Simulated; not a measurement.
# Magnetic order in a calculation of CrAu₄

CrAu₄, tetragonal, space group I4/m (No. 87). Collinear spins, PBEsol. Red arrows stand for moments up, blue ones for moments down; the arrows' direction in space is only a way to draw them. Other atoms are drawn small. Thin lines mark a cell that repeats in the calculation.

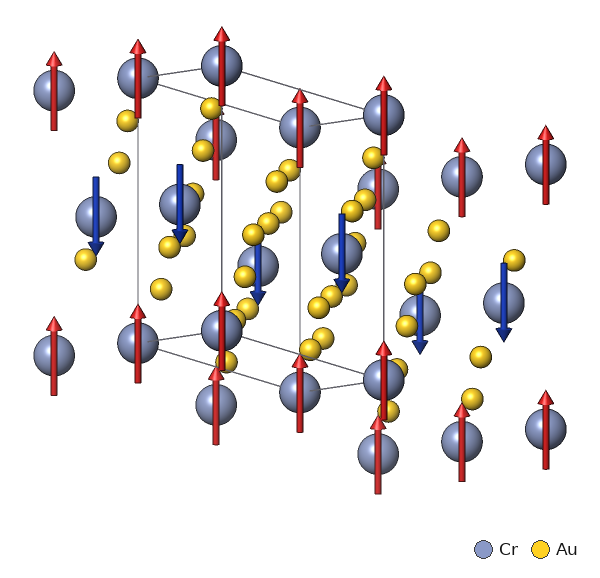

The Cr atoms carry 3.53 μB each, as the program attributes them to the atoms. Counted once each, as many moments point up as down, so the order is antiferromagnetic; the picture shows some atoms more than once. Seen from any one Cr atom, both Cr at 4.08 Å are antiparallel; of the 8 Cr at 5.02 Å, 4 are parallel and 4 antiparallel; of the 4 Cr at 6.49 Å, 2 are parallel and 2 antiparallel. One run doesn't tell whether another order has a lower energy.

The run (SCF, PBEsol, spin-polarised, CrAu4, 10 atoms, k-mesh 12×6×12, cutoff 420 eV) took 3.7 min on 4 threads of Arm Neoverse V1, shared host.
